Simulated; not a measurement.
# The crystal structure of KVF₃

KVF₃ in the cubic space group Pm3̄m, a = 4.090 Å. The picture shows the structure after relaxing cell and atoms with PBEsol.

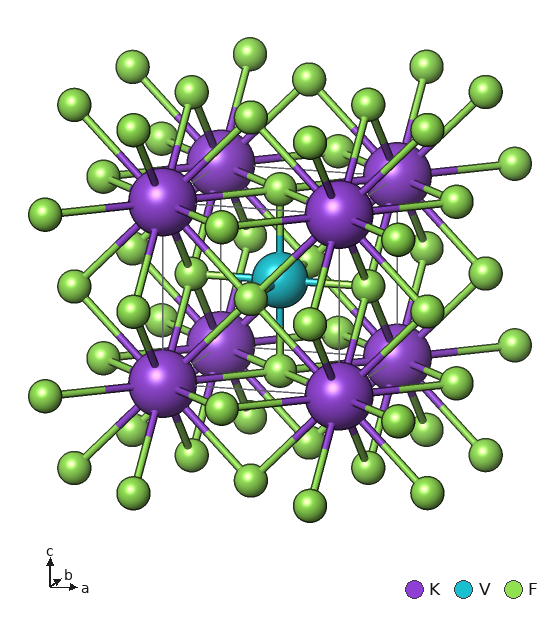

The frame is the conventional cell. Atoms beyond the cell are drawn where they complete the neighbours of those inside.

Around each K lie twelve F, at the corners of a regular cuboctahedron, 2.89 Å away. Each V has six F neighbours, 2.05 Å away, at the corners of a regular octahedron. The KF₁₂ cuboctahedra share faces and corners with one another. The VF₆ octahedra share corners with one another. Each F is bound to four K and two V. Taken together, the bonds run through the whole crystal in three dimensions.

With 1 formula unit in a cell of 68.4 Å³ the density is 3.57 g/cm³.

Run time: 14 s on 4 threads of Arm Neoverse V1, shared host (cell relaxation, PBEsol, spin-polarised, KVF3, 10 atoms, k-mesh 8×8×8, cutoff 420 eV).
